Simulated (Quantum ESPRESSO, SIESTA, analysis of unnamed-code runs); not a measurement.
# Si_i (4-fold void) in SiC (F-43m): levels and formation energies (SIESTA)

Question: at which Fermi levels does Si_i (4-fold void) in SiC (F-43m) change its charge? Model: a cell of 54 host atoms with 1 Si put in.

Main program and level: SIESTA 5.4.2; SIESTA numerical-orbital DFT, PBEsol, DZP basis, PseudoDojo 0.4.1 potentials converted to PSML; charged supercells in a uniform background, point-charge correction with alignment at far sites.

**Measured values to reproduce.**

“Insight into the structural, elastic and electronic properties of a new orthorhombic 6O-SiC polytype” (2020, pmc:7200658) quotes from earlier work for SiC, cubic 3C zincblende (literature value): band gap (indirect gap) 2.4 eV [literature value; measurement temperature and method not stated].

**1. The starting structure**

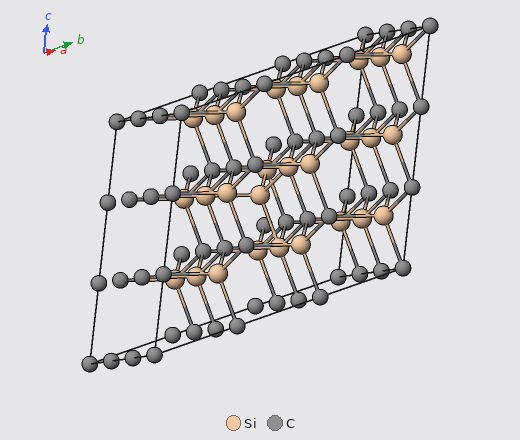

The starting structure, seen slightly off an axis (silicon light orange, carbon grey). Bonds to atoms that aren't drawn are left out. Some periodic images of atoms are drawn too.

The cell holds 55 atoms: 28 Si and 27 C. Its edges and angles: a = 9.283 Å, b = 9.283 Å, c = 9.283 Å, α = 60.0°, β = 60.0°, γ = 60.0°. It derives from SiC (space group F-43m). Nearest the centre at fractional (0.250, 0.917, 0.250): Si55 at 0.00 Å, Si19 at 1.89 Å, Si3 at 1.89 Å, Si33 at 1.89 Å, Si21 at 1.90 Å, C20 at 2.19 Å, C4 at 2.19 Å, C34 at 2.19 Å.

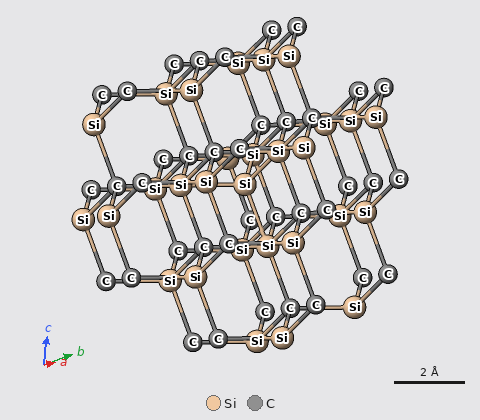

The atoms within 5 Å of the centre.

Coordinates:

```xyz
55
Lattice="0.0000 6.5644 6.5644 6.5644 0.0000 6.5644 6.5644 6.5644 0.0000" Properties=species:S:1:pos:R:3 pbc="T T T"
Si    0.0000    0.0000    0.0000
C     1.0941    1.0941    1.0941
Si    2.1882    2.1882    0.0000
C     3.2822    3.2822    1.0941
Si    4.3763    4.3763    0.0000
C     5.4703    5.4703    1.0941
Si    2.1882    0.0000    2.1882
C     3.2822    1.0941    3.2822
Si    4.3763    2.1882    2.1882
C     5.4703    3.2822    3.2822
Si    6.5644    4.3763    2.1882
C     7.6585    5.4703    3.2822
Si    4.3763    0.0000    4.3763
C     5.4703    1.0941    5.4703
Si    6.5644    2.1882    4.3763
C     7.6585    3.2822    5.4703
Si    8.7526    4.3763    4.3763
C     9.8466    5.4703    5.4703
Si    0.0000    2.1882    2.1882
C     1.0941    3.2822    3.2822
Si    2.1882    4.3763    2.1882
C     3.2822    5.4703    3.2822
Si    4.3763    6.5644    2.1882
C     5.4703    7.6585    3.2822
Si    2.1882    2.1882    4.3763
C     3.2822    3.2822    5.4703
Si    4.3763    4.3763    4.3763
C     5.4703    5.4703    5.4703
Si    6.5644    6.5644    4.3763
C     7.6585    7.6585    5.4703
Si    4.3763    2.1882    6.5644
C     5.4703    3.2822    7.6585
Si    6.5644    4.3763    6.5644
C     7.6585    5.4703    7.6585
Si    8.7526    6.5644    6.5644
C     9.8466    7.6585    7.6585
Si    0.0000    4.3763    4.3763
C     1.0941    5.4703    5.4703
Si    2.1882    6.5644    4.3763
C     3.2822    7.6585    5.4703
Si    4.3763    8.7526    4.3763
C     5.4703    9.8466    5.4703
Si    2.1882    4.3763    6.5644
C     3.2822    5.4703    7.6585
Si    4.3763    6.5644    6.5644
C     5.4703    7.6585    7.6585
Si    6.5644    8.7526    6.5644
C     7.6585    9.8466    7.6585
Si    4.3763    4.3763    8.7526
C     5.4703    5.4703    9.8466
Si    6.5644    6.5644    8.7526
C     7.6585    7.6585    9.8466
Si    8.7526    8.7526    8.7526
C     9.8466    9.8466    9.8466
Si    7.6585    3.2822    7.6585
```

Known beforehand: the electronic dielectric constant, 7.10, and the static one, 10.43, from a response run on this crystal (DFPT, PBEsol, Quantum ESPRESSO) at that run's own cell.

The cell's shortest repeat is 9.3 Å.

The primitive cell was relaxed at this level beforehand, to 20.95 Å³.

The defect-free supercell was relaxed beforehand, from displaced atoms: they ended at most 0.01 Å from the sites they started about, so the symmetric structure holds.

**2. Band edges**

Levels are counted from the valence top, which comes from the unit cell, dense mesh; the energy of the host comes from the defect-free supercell at the defects' own k-points, so that the host's part of the sampling error cancels.

host.fdf

```
SystemName                      SiC
SystemLabel                     host
NumberOfSpecies                 2
NumberOfAtoms                   2
%block ChemicalSpeciesLabel
  1   14 Si
  2    6 C
%endblock ChemicalSpeciesLabel
LatticeConstant                 1.0 Ang
%block LatticeVectors
     0.000001000     2.188136000     2.188136000
     2.188136000     0.000001000     2.188136000
     2.188136000     2.188136000     0.000001000
%endblock LatticeVectors
AtomicCoordinatesFormat         Fractional
%block AtomicCoordinatesAndAtomicSpecies
     0.000003199     0.000003199     0.000003199  1
     0.249996972     0.249996972     0.249996972  2
%endblock AtomicCoordinatesAndAtomicSpecies
%block kgrid.MonkhorstPack
   12   0   0  0.00
    0  12   0  0.00
    0   0  12  0.00
%endblock kgrid.MonkhorstPack
XC.Functional                   GGA
XC.Authors                      PBEsol
PAO.BasisSize                   DZP
PAO.EnergyShift                 0.005 Ry
Mesh.Cutoff                     300 Ry
OccupationFunction              FD
ElectronicTemperature           0.01 eV
MaxSCFIterations                150
SCF.MustConverge                true
SCF.Mixer.Method                Pulay
SCF.Mixer.Weight                0.2
SCF.Mixer.History               10
SCF.DM.Tolerance                1.0e-4
SCF.H.Tolerance                 1.0e-3 eV
WriteForces                     true
Charge.Mulliken                 end
```

The run is started by

```bash
OMP_NUM_THREADS=1 siesta host.fdf > host.out
```

What it wrote:

```text
Version         : 5.4.2

                           ***********************
                           *  WELCOME TO SIESTA  *
                           ***********************

[...]
reinit: Reading from file host.fdf

reinit: -----------------------------------------------------------------------
reinit: System Name: SiC
reinit: -----------------------------------------------------------------------
reinit: System Label: host
reinit: -----------------------------------------------------------------------

initatom: Reading input for the pseudopotentials and atomic orbitals ----------
Species number:   1 Atomic number:   14 Label: Si
Species number:   2 Atomic number:    6 Label: C

[... pseudopotential checks and orbital generation ...]

prinput: Basis input

PAO.BasisType split

%block ChemicalSpeciesLabel
    1   14 Si                      # Species index, atomic number, species label
    2    6 C                       # Species index, atomic number, species label
%endblock ChemicalSpeciesLabel

%block PAO.Basis                 # Define Basis set
# WARNING: This information might be incomplete!
[...]
(Free)E + p*V (eV/cell)     -278.7432
Target enthalpy (eV/cell)     -278.7457
[...]
siesta: Final energy (eV):
siesta:  Band Struct. =    -101.151306
siesta:       Kinetic =     156.951378
siesta:       Hartree =      31.268314
siesta:         Exch. =     -90.540145
siesta:         Corr. =     -11.300426
siesta:   Exch.-corr. =    -101.840571
siesta:  Ion-electron =    -210.155603
siesta:       Ion-ion =    -154.969201
siesta:         Total =    -278.745682
siesta:         Fermi =      -6.333765
[...]
siesta: Stress tensor (static) (eV/Ang**3):
siesta:    -0.000116   -0.000014   -0.000014
siesta:    -0.000014   -0.000116   -0.000014
siesta:    -0.000014   -0.000014   -0.000116
[...]
siesta: Cell volume =         20.953310 Ang**3
[...]
siesta: Pressure (static):
siesta:                Solid            Molecule  Units
siesta:           0.00000127          0.00000094  Ry/Bohr**3
siesta:           0.00011615          0.00008588  eV/Ang**3
siesta:           0.18609308          0.13758814  kBar
[...]
mulliken: Qtot =        8.000

Mulliken Atomic Populations:
Atom #   charge [q] valence [e]  Species
     1    -0.114310    4.114310  Si
     2     0.114310    3.885690  C
 Total     0.000000

Job completed
```

Run time: 27 s. Hardware: 1 MPI rank of Arm Neoverse V1, shared host; peak memory 0.2 GiB.

The gap at this level is 1.23 eV.

Test of the sampling: at one point at (¼, ¼, ¼) the host's energy lies 128 meV an atom above its value on the primitive cell's dense mesh, too far, so all defect runs take a 2×2×2 mesh.

(Continued in part 2 of 3.)

[Logs are printed without paths, hosts, clocks, repeated set-up lines and the standing remarks that a program may print on its own settings, such as how far it seeks lower states.]

[Hosts, paths, dates, database ids (printed as entryN), source tags and the programs' standing remarks are cut or masked in the printed files.]

[For some hosts the program warned that the k-mesh of the response run may be too coarse for force constants and the static dielectric constant; such warnings are not shown here.]

[Charge tables in the logs are Mulliken or Hirshfeld populations, whose sizes and signs can differ; where basis functions stand at a vacancy, SIESTA counts their charge against the missing atom's valence.]

[In relaxation paths of CP2K, step 0 can be the structure after the first move, since the trajectory file begins there, and the last row can be the final structure solved once more.]

[This study's Quantum ESPRESSO runs used version 7.5.]
